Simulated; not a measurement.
# BaTiO3 (Pm-3m): G0W0 against the exchange fraction of its start

Wanted: the sensitivity of G0W0 for BaTiO3 (Pm-3m) to the exact-exchange fraction.

Program: an electronic-structure code. Level of theory: G0W0 on a series of starts, plane waves, PAW. Results are calculated unless marked as measured.

**Experimental background.**

- Gap 3.28 eV: optical gap from first-derivative diffuse reflectance spectrum; UV-vis diffuse reflectance; powder (commercial cubic reference powder, crystallite size 31.8 nm) (“Influence of Rapid Heat Treatment on the Photocatalytic Activity and Stability of Barium Titanates Against a Broad Range of Pollutants”, 2024, pmc:11596716).

- Gap 3.2 eV: optical gap from first-derivative diffuse reflectance spectrum; UV-vis diffuse reflectance; powder (“Influence of Rapid Heat Treatment on the Photocatalytic Activity and Stability of Barium Titanates Against a Broad Range of Pollutants”, 2024, pmc:11596716).

### Step 1. Starting point

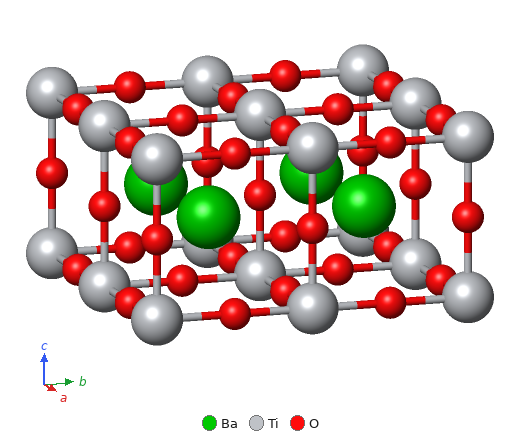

The starting structure, seen slightly off an axis (barium green, titanium light grey, oxygen red). 2×2×1 cells are drawn. Some periodic images of atoms are drawn too.

The cell and positions come from the Crystallography Open Database and are kept as given unless a step says otherwise. Spin-orbit coupling is left out unless a step names it.

### Step 2. Start PBE

Now the one-shot GW correction: screening in the RPA, then the self-energy of the levels asked for. This step takes PAW set soft_1 files.

This step: G0W0 on PBE, plane waves, PAW; PAW set soft_1.

Input file input.yaml:

```yaml
crystal:
  lattice:
    - [4.006, 0.0, 0.0]
    - [0.0, 4.006, 0.0]
    - [0.0, 0.0, 4.006]
  atoms:
    - { symbol: Ba, position: [0.5, 0.5, 0.5] }
    - { symbol: Ti, position: [0.0, 0.0, 0.0] }
    - { symbol: O, position: [0.5, 0.0, 0.0] }
    - { symbol: O, position: [0.0, 0.5, 0.0] }
    - { symbol: O, position: [0.0, 0.0, 0.5] }
kpoints:
  mp_grid: { grid: [4, 4, 4] }
hamiltonian:
  xc: pbe
  pseudopotentials: { kind: paw, paw: { folder: soft_1 } }
scf:
  occupations: { method: fixed }
gw:
  n_empty_bands: 268
  ecut_chi: 150.0
  qp_bands: [v2, c2]
  qp_kpoints: band_edges
  screening: { model: contour_deformation }
```

The run is started by

```bash
dft run input.yaml --threads 3 --pin off --max-ram 92160MiB --backend cuda --events-out ev --progress --plain --runs-dir out --devices 1 --max-vram 13GiB
```

Numbers of over 12 decimals in the logs are rounded to 6 here.

Log:

```text
GPUs: using 1 of 1 available (devices: 1).
Engine: dft, x86_64-unknown-linux-gnu
Pseudopotentials: kind: paw
Pseudopotential: Ba, paw, valence charge 10, recommended cutoff 420 eV (normal), soft_1/Ba.paw
Pseudopotential: Ti, paw, valence charge 12, recommended cutoff 420 eV (normal), soft_1/Ti.paw
Pseudopotential: O, paw, valence charge 6, recommended cutoff 420 eV (normal), soft_1/O.paw
Functional definition: PBE
  parameter kappa = 0.804
  parameter beta = 0.066725
  exchange = pbe_x(kappa = kappa, mu = beta*pi^2/3)
  correlation = pbe_c(beta = beta)
device memory: the entry about to start is reckoned to put 0.6 GiB on a device that reports 40.5 GiB free (of which the cap on the GPU budget leaves the run 13.0 GiB)
GPU FFT provider: cuFFT
GPU libraries: cuBLAS 13.8.2, cuFFT 12.4.0, cuSOLVER 12.3.4
Crystal: 5 atoms, lattice volume = 64.288 Å³
Basis set: ecut = 420 eV, 1237 PW (Γ)
Bands: 25, of which v1, the nominal top of the filled ones, is band 20 counted from 1 (19 counted from 0)
Symmetry: 48 space group operations
Space group: Pm-3m (ITA 221), of the structure as read, at distance tolerance 4.0e-5 Å
k-points: 10 of 64
Non-local potential: Ba, projectors of the file, l = 0: 3, l = 1: 2, l = 2: 2, l = 3: 2
Non-local potential: Ti, projectors of the file, l = 0: 3, l = 1: 2, l = 2: 3, l = 3: 1
Non-local potential: O, projectors of the file, l = 0: 2, l = 1: 2, l = 2: 1
PAW form: soft (Blöchl's): semilocal exchange-correlation on the pseudo side does not see the compensation charge
PAW one-centre angular grid: Ba, 194 points (default); XC on 64 Gauss nodes
PAW one-centre angular grid: Ti, 590 points (default); XC on 64 Gauss nodes
PAW one-centre angular grid: O, 110 points (default); XC on 64 Gauss nodes
Initial density: superposition of atomic densities (chi_scale 0.1, normalization cell, long waves kept (reshape's long-wave potential 0.00 eV rms))
Initial wavefunctions: pseudopotential atomic-orbital guess
GPU buffer pool allocated for 19683 grid points (all kernels)
GPU transforms: local potential and band sums: pruned to the plane-wave sphere, on 27×27×27
Functional: x = pbe(κ = 0.804, μ = 0.219515), c = pbe(β = 0.066725)
SCF iter   1: F=—  HF=-10160.049957 eV  |F-HF|=—  |Δ(HF+E_count)|=         —  Δρ=5.09e-2  dr2=2.06e0  ethr=3.10e-3  ⟨swp⟩=4.5  Hψ=957  notcnv=0  defer=17
preconditioner: auto → Resta (q_TF=auto, 2.521 Å⁻¹)  ε∞=5.8  [insulator: Δε(μ)=2.348 eV  Ē_g=11.561 eV  n_scr=18 (ndim 8)  ℏωp=25.4 eV  f_vac=0.000  ε∞_Penn≈5.8]
SCF iter   2: F=—  HF=-10159.753018 eV  |F-HF|=—  |Δ(HF+E_count)|=   2.97e-1  Δρ=2.44e-2  dr2=4.40e-1  ethr=3.10e-3  ⟨swp⟩=3.1  Hψ=526  notcnv=0  defer=11
SCF iter   3: F=—  HF=-10159.723390 eV  |F-HF|=—  |Δ(HF+E_count)|=   2.96e-2  Δρ=1.23e-2  dr2=1.18e-1  ethr=1.10e-3  ⟨swp⟩=2.0  Hψ=430  notcnv=0  defer=20
SCF iter   4: F=—  HF=-10159.719728 eV  |F-HF|=—  |Δ(HF+E_count)|=   3.66e-3  Δρ=8.62e-3  dr2=4.58e-2  ethr=2.96e-4  ⟨swp⟩=2.0  Hψ=416  notcnv=0  defer=21
SCF iter   5: F=—  HF=-10159.715141 eV  |F-HF|=—  |Δ(HF+E_count)|=   4.59e-3  Δρ=1.93e-3  dr2=2.14e-3  ethr=1.14e-4  ⟨swp⟩=2.0  Hψ=356  notcnv=0  defer=24
SCF iter   6: F=—  HF=-10159.715896 eV  |F-HF|=—  |Δ(HF+E_count)|=   7.55e-4  Δρ=3.59e-4  dr2=8.45e-5  ethr=5.34e-6  ⟨swp⟩=2.0  Hψ=373  notcnv=0  defer=25
SCF iter   7: F=—  HF=-10159.715938 eV  |F-HF|=—  |Δ(HF+E_count)|=   4.25e-5  Δρ=5.16e-5  dr2=1.58e-6  ethr=2.11e-7  ⟨swp⟩=2.4  Hψ=402  notcnv=0  defer=17
SCF iter   8: F=-10159.715939 eV  HF=-10159.715939 eV  |F-HF|=4.77e-8  |Δ(HF+E_count)|=   1.09e-6  Δρ=9.41e-6  dr2=7.39e-8  ethr=2.50e-10  ⟨swp⟩=6.9  Hψ=1171  notcnv=0
SCF 1 converged in 8 iterations: F = -10159.715939 eV  dr2 = 7.39e-8
[...]
device memory: the entry about to start is reckoned to put 0.7 GiB on a device that reports 40.3 GiB free (of which the cap on the GPU budget leaves the run 13.0 GiB)
NSCF: frozen V_eff on 10 k-points, pencils in batches of 32, up to order 100
[...]
device memory: the entry about to start is reckoned to put 4.0 GiB on a device that reports 40.4 GiB free (of which the cap on the GPU budget leaves the run 13.0 GiB)
NSCF: frozen V_eff on 10 k-points
G₀W₀ screening: q 1/10
[... further progress lines ...]
SCF converged after 8 iterations
Free energy (F): -10159.715939 eV
Harris-Foulkes:  -10159.715939 eV  (|F-HF|=4.77e-8)
Internal energy: -10159.715939 eV  (E = F + TS)
E sigma→0 (E₀):  -10159.715939 eV
Fermi energy:    10.237247 eV
--- Per-component energies (eV) ---
  E_band       = -143.029102
  E_kinetic    = 946.231083
  E_local      = -2175.783102  (includes V_loc(G=0)·N_el)
  E_nonlocal   = 307.128455
  E_hartree    = 836.196376
  E_xc         = -532.782574
  E_vxc        = -552.554998  (∫ρ·V_xc dr)
  E_paw        = -6722.302124  (= ΣΔE_a)
  E_vpaw       = -340.441592  (= ΣTr[D̂ρ^β])
  E_aug_tail   = 0.002149  (compensation charges beyond the density's cutoff)
  E_ewald      = -2818.406203
  E_smearing   = -0.000000  (= −TS)
  E_closure    = -0.000000  (closes the sum)
  Σ components = -10159.715939   (vs F -10159.715939, Δ=0.00e0)
--- Band table (eV; the first three rows and the last of 10) ---
  k-point 0: bands = [... 16 lower, 9.1355, 10.1341, 10.1341, 10.1341, 12.0283, 12.0283, 12.0283, 14.1698, ... 1 higher]
  k-point 1: bands = [... 16 lower, 8.7298, 9.0479, 9.8070, 9.8070, 12.0900, 12.9724, 12.9724, 14.1722, ... 1 higher]
  k-point 2: bands = [... 16 lower, 8.4306, 8.4306, 9.5693, 9.5693, 12.1541, 13.7397, 13.7397, 14.1745, ... 1 higher]
  k-point 9: bands = [... 16 lower, 7.8966, 10.2372, 10.2372, 10.2372, 14.4133, 14.4133, 14.4133, 17.0654, ... 1 higher]
--- G₀W₀: contour deformation, 7 samples at zero and on the imaginary axis and 1 off it, 64 q-points, 268 empty bands' worth ---
  eigenvalues of the whole cell's RPA ε∞ on this k-mesh (on a slab, of 1 + 4πα/V) = 7.0042, 7.0042, 7.0042; static W/v taken at q = 0 is 0.142770
  bands read: the sum over 288 bands ends inside a degenerate multiplet in 3 slots, whose members it reads at an even weight; the widest, k=0: bands 288 to 289 (counted from 1) at 1/2 each
  gw.qp_kpoints: band_edges: 9 of 10 stored k-points solved, in 1 pass; an edge of the gap read off the rows below is read off those points alone
    valence top: of the k-points left out ik 6 came nearest to being solved in a further pass, in band 20 (counted from 1, as in the quasiparticle table): it holds the edge there only if its correction is more favourable than any solved in that band by at least 0.582 eV; those differ by 0.056 eV
    conduction bottom: of the k-points left out ik 6 came nearest to being solved in a further pass, in band 21 (counted from 1, as in the quasiparticle table): it holds the edge there only if its correction is more favourable than any solved in that band by at least 1.385 eV; those differ by 0.048 eV
    ik  band        ε_KS         Σx   Σc(E_QP)       V_xc       Z   E_QP_lin       E_QP  E_QP is
     0    19     10.1341   -26.0321     4.4355   -21.2782  0.7166     9.8135     9.8158  root
     0    20     10.1341   -26.0321     4.4355   -21.2782  0.7166     9.8135     9.8158  root
     0    21     12.0283   -12.6294    -6.5995   -20.2840  0.7253    13.1108    13.0835  root
     0    22     12.0283   -12.6294    -6.5995   -20.2840  0.7253    13.1108    13.0835  root
     1    19      9.8070   -25.6946     4.3920   -20.9726  0.7139     9.4744     9.4770  root
     1    20      9.8070   -25.6946     4.3920   -20.9726  0.7139     9.4744     9.4770  root
     1    21     12.0900   -12.7517    -6.6936   -20.5201  0.7226    13.1936    13.1647  root
     1    22     12.9724   -14.1585    -6.5588   -21.7815  0.7022    14.0699    14.0365  root
     2    19      9.5693   -25.7420     4.5765   -20.8008  0.7118     9.2013     9.2046  root
     2    20      9.5693   -25.7420     4.5765   -20.8008  0.7118     9.2013     9.2046  root
     2    21     12.1541   -12.8869    -6.7950   -20.7773  0.7197    13.2804    13.2495  root
     2    22     13.7397   -14.7923    -7.1388   -23.0285  0.6771    14.8841    14.8371  root
     3    19      9.3283   -25.0672     4.1514   -20.5857  0.7120     8.9954     8.9982  root
     3    20      9.7879   -25.4639     4.6050   -20.5136  0.7051     9.4395     9.4426  root
[...]
8    22     14.0599   -14.7032    -7.4983   -23.2981  0.6689    15.2100    15.1565  root
     9    19     10.2372   -25.8486     4.7663   -20.7734  0.7054     9.9260     9.9283  root
     9    20     10.2372   -25.8486     4.7663   -20.7734  0.7054     9.9260     9.9283  root
     9    21     14.4133   -14.7030    -7.9036   -23.7019  0.6541    15.5642    15.5085  root
     9    22     14.4133   -14.7030    -7.9036   -23.7019  0.6541    15.5642    15.5085  root
```

Wall time 8.5 s (1 × NVIDIA H100 80GB HBM3 (shared by 6 runs) with 3 threads of AMD EPYC 7R13 (Zen 3), shared host); peak memory 1.2 GiB.

In the SCF lines HF is the Harris–Foulkes energy and dr2 the Hartree energy of the density residual, in eV; the loop may stop once dr2 is under the threshold and the program's other checks hold. Hψ counts applications of the Hamiltonian.

This step gave:

* bands summed: 288
* RPA ε∞ on this mesh (eigenvalues): 7.004, 7.004, 7.004
* plane waves in the screening matrix: 257
* q-points in the mesh: 64
* G0W0 gap on the mesh: 3.155 eV
* k of the valence top: -0.5, -0.5, -0.5
* k of the conduction bottom: 0, 0, 0
* starting gap on the mesh: 1.791 eV
* Z at the valence top: 0.7054
* Z at the conduction bottom: 0.7253
* least direct G0W0 gap on the computed points: 3.268 eV

The gap on the mesh goes from 1.79 eV to 3.16 eV, a correction of +1.36 eV. Between the two edge states, bare exchange in place of the xc potential would open the gap by 12.73 eV, and correlation takes back 11.37 eV.

### Step 3. Start PBE with 10 % screened exact exchange

The share of exact exchange in the start is moved, to follow start and result together. These starts are built on PBE, whatever the semilocal base run was.

This step: G0W0 on PBE, screened, (fraction 0.1, omega 0.2078 1/A), plane waves, PAW; PAW set soft_1.

input.yaml: that of step 2 with these lines changed.

```diff
@@ -14,3 +14,6 @@
 hamiltonian:
-  xc: pbe
+  xc:
+    exchange: pbe
+    correlation: pbe
+    exx: { coeff: 0.1, omega: 0.2078 }
   pseudopotentials: { kind: paw, paw: { folder: soft_1 } }
```

Log:

```text
GPUs: using 1 of 1 available (devices: 1).
[...]
davidson cushion auto → on  (no smearing: the cushion is to keep the highest requested band from converging to the state above it; pin scf.eigensolver.cushion to override)
[...]
GPU FFT provider: cuFFT
GPU libraries: cuBLAS 13.8.2, cuFFT 12.4.0, cuSOLVER 12.3.4
Crystal: 5 atoms, lattice volume = 64.288 Å³
Basis set: ecut = 420 eV, 1237 PW (Γ)
Bands: 25, of which v1, the nominal top of the filled ones, is band 20 counted from 1 (19 counted from 0)
Symmetry: 48 space group operations
[...]
k-points: 10 of 64
[...]
GPU buffer pool allocated for 19683 grid points (all kernels)
[...]
SCF iter   1: F=—  HF=-10159.898658 eV  |F-HF|=—  |Δ(HF+E_count)|=         —  Δρ=4.87e-2  dr2=1.82e0  ethr=1.00e-1  ⟨swp⟩=4.4  Hψ=736  notcnv=0
[...]
0    19      9.7418   -26.0531     4.2686   -21.6774  0.7368     9.6346     9.6348  root
     0    20      9.7418   -26.0531     4.2686   -21.6774  0.7368     9.6346     9.6348  root
     0    21     12.1565   -12.3743    -6.4112   -19.6459  0.7442    13.0303    13.0168  root
     0    22     12.1565   -12.3743    -6.4112   -19.6459  0.7442    13.0303    13.0168  root
     1    19      9.4027   -25.7278     4.2362   -21.3695  0.7344     9.2803     9.2806  root
     1    20      9.4027   -25.7278     4.2362   -21.3695  0.7344     9.2803     9.2806  root
     1    21     12.2214   -12.4970    -6.5001   -19.8729  0.7416    13.1113    13.0971  root
     1    22     13.1300   -13.8322    -6.4189   -21.1360  0.7231    14.0320    14.0149  root
[...]
9    19      9.8393   -25.8806     4.5898   -21.2039  0.7262     9.7523     9.7525  root
     9    20      9.8393   -25.8806     4.5898   -21.2039  0.7262     9.7523     9.7525  root
     9    21     14.6711   -14.4964    -7.6122   -22.9934  0.6791    15.5833    15.5559  root
     9    22     14.6711   -14.4964    -7.6122   -22.9934  0.6791    15.5833    15.5559  root
[key lines of the parts left out:]
Free energy (F): -10161.199025 eV
Fermi energy:    9.839284 eV
```

Elapsed: 20 s, on 1 × NVIDIA H100 80GB HBM3 (shared by 6 runs) with 3 threads; peak memory 1.4 GiB; 28 s of CPU time.

Numbers from this step:

```
bands summed                                 : 288
RPA ε∞ on this mesh (eigenvalues)            : 5.944, 5.944, 5.944
plane waves in the screening matrix          : 257
q-points in the mesh                         : 64
G0W0 gap on the mesh                         : 3.264 eV
k of the valence top                         : -0.5, -0.5, -0.5
k of the conduction bottom                   : 0, 0, 0
starting gap on the mesh                     : 2.317 eV
Z at the valence top                         : 0.7262
Z at the conduction bottom                   : 0.7442
least direct G0W0 gap on the computed points : 3.382 eV
```

Against the run with 4×4×4 mesh, 268 empty bands, screening to 150 eV, PAW set soft_1 files on PBE, the gap moves by +0.11 eV, while the start moved by +0.53 eV.

### Step 4. Start PBE with 15 % screened exact exchange

This step: G0W0 on PBE, screened, (fraction 0.15, omega 0.2078 1/A), plane waves, PAW; PAW set soft_1.

input.yaml: that of step 3 with these lines changed.

```diff
@@ -17,3 +17,3 @@
     correlation: pbe
-    exx: { coeff: 0.1, omega: 0.2078 }
+    exx: { coeff: 0.15, omega: 0.2078 }
   pseudopotentials: { kind: paw, paw: { folder: soft_1 } }
```

Log:

```text
GPUs: using 1 of 1 available (devices: 1).
[...]
GPU FFT provider: cuFFT
GPU libraries: cuBLAS 13.8.2, cuFFT 12.4.0, cuSOLVER 12.3.4
Crystal: 5 atoms, lattice volume = 64.288 Å³
Basis set: ecut = 420 eV, 1237 PW (Γ)
Bands: 25, of which v1, the nominal top of the filled ones, is band 20 counted from 1 (19 counted from 0)
Symmetry: 48 space group operations
[...]
k-points: 10 of 64
[...]
1    21     12.2975   -12.3707    -6.4050   -19.5420  0.7504    13.0734    13.0637  root
     1    22     13.2175   -13.6728    -6.3458   -20.8010  0.7327    14.0117    13.9999  root
[...]
9    19      9.6344   -25.8965     4.5041   -21.4270  0.7358     9.6689     9.6689  root
     9    20      9.6344   -25.8965     4.5041   -21.4270  0.7358     9.6689     9.6689  root
     9    21     14.8066   -14.3923    -7.4751   -22.6310  0.6899    15.5879    15.5704  root
     9    22     14.8066   -14.3923    -7.4751   -22.6310  0.6899    15.5879    15.5704  root
[key lines of the parts left out:]
Free energy (F): -10161.973078 eV
Fermi energy:    9.634408 eV
```

Run time: 30 s. Hardware: 1 × NVIDIA H100 80GB HBM3 (shared by 6 runs) with 3 threads; peak memory 1.4 GiB.

Numbers from this step:

```yaml
bands_summed: 288
rpa_eps_infinity_on_this_mesh_eigenvalues: 5.535, 5.535, 5.535
plane_waves_in_the_screening_matrix: 257
g0w0_gap_on_the_mesh: 3.315 eV
k_of_the_valence_top: -0.5, -0.5, -0.5
k_of_the_conduction_bottom: 0, 0, 0
starting_gap_on_the_mesh: 2.596 eV
least_direct_g0w0_gap_on_the_computed_points: 3.435 eV
```

Against the run with 4×4×4 mesh, 268 empty bands, screening to 150 eV, PAW set soft_1 files on PBE with 10 % screened exact exchange, the gap moves by +0.05 eV, while the start moved by +0.28 eV.

### Step 5. Start PBE with 20 % screened exact exchange

This step: G0W0 on PBE, screened, (fraction 0.2, omega 0.2078 1/A), plane waves, PAW; PAW set soft_1.

input.yaml: that of step 4 with these lines changed.

```diff
@@ -17,3 +17,3 @@
     correlation: pbe
-    exx: { coeff: 0.15, omega: 0.2078 }
+    exx: { coeff: 0.2, omega: 0.2078 }
   pseudopotentials: { kind: paw, paw: { folder: soft_1 } }
```

Log:

```text
GPUs: using 1 of 1 available (devices: 1).
[...]
GPU FFT provider: cuFFT
GPU libraries: cuBLAS 13.8.2, cuFFT 12.4.0, cuSOLVER 12.3.4
Crystal: 5 atoms, lattice volume = 64.288 Å³
Basis set: ecut = 420 eV, 1237 PW (Γ)
Bands: 25, of which v1, the nominal top of the filled ones, is band 20 counted from 1 (19 counted from 0)
Symmetry: 48 space group operations
[...]
k-points: 10 of 64
[...]
1    21     12.3801   -12.2454    -6.3105   -19.2070  0.7588    13.0375    13.0313  root
     1    22     13.3106   -13.5159    -6.2708   -20.4590  0.7419    13.9907    13.9829  root
[...]
9    19      9.4256   -25.9125     4.4199   -21.6550  0.7449     9.5876     9.5880  root
     9    20      9.4256   -25.9125     4.4199   -21.6550  0.7449     9.5876     9.5880  root
     9    21     14.9466   -14.2879    -7.3417   -22.2635  0.7005    15.5908    15.5804  root
     9    22     14.9466   -14.2879    -7.3417   -22.2635  0.7005    15.5908    15.5804  root
[key lines of the parts left out:]
Free energy (F): -10162.768311 eV
Fermi energy:    9.425596 eV
```

Elapsed: 22 s, on 1 × NVIDIA H100 80GB HBM3 (shared by 6 runs) with 3 threads; peak memory 1.4 GiB; 31 s of CPU time.

Numbers from this step:

```yaml
bands_summed: 288
rpa_eps_infinity_on_this_mesh_eigenvalues: 5.183, 5.183, 5.183
plane_waves_in_the_screening_matrix: 257
g0w0_gap_on_the_mesh: 3.365 eV
k_of_the_valence_top: -0.5, -0.5, -0.5
k_of_the_conduction_bottom: 0, 0, 0
starting_gap_on_the_mesh: 2.886 eV
least_direct_g0w0_gap_on_the_computed_points: 3.487 eV
```

Against the run with 4×4×4 mesh, 268 empty bands, screening to 150 eV, PAW set soft_1 files on PBE with 15 % screened exact exchange, the gap moves by +0.05 eV, while the start moved by +0.29 eV.

(Part 1 of 2 ends here.)

[Paths, hosts, dates, memory and timing lines, banners, echoed tables and standing remarks are left out of the program output.]

[Logs are printed without paths, hosts, clocks, repeated set-up lines and the standing remarks that a program may print on its own settings, such as how far it seeks lower states.]

[Runs of the session that timed out or met a known fault of the program may be left out.]

[Cells called generated may have been cut or substituted from an entry of the Crystallography Open Database or the Materials Project.]

[Hosts, paths, dates, database ids (printed as entryN), source tags and the programs' standing remarks are cut or masked in the printed files.]
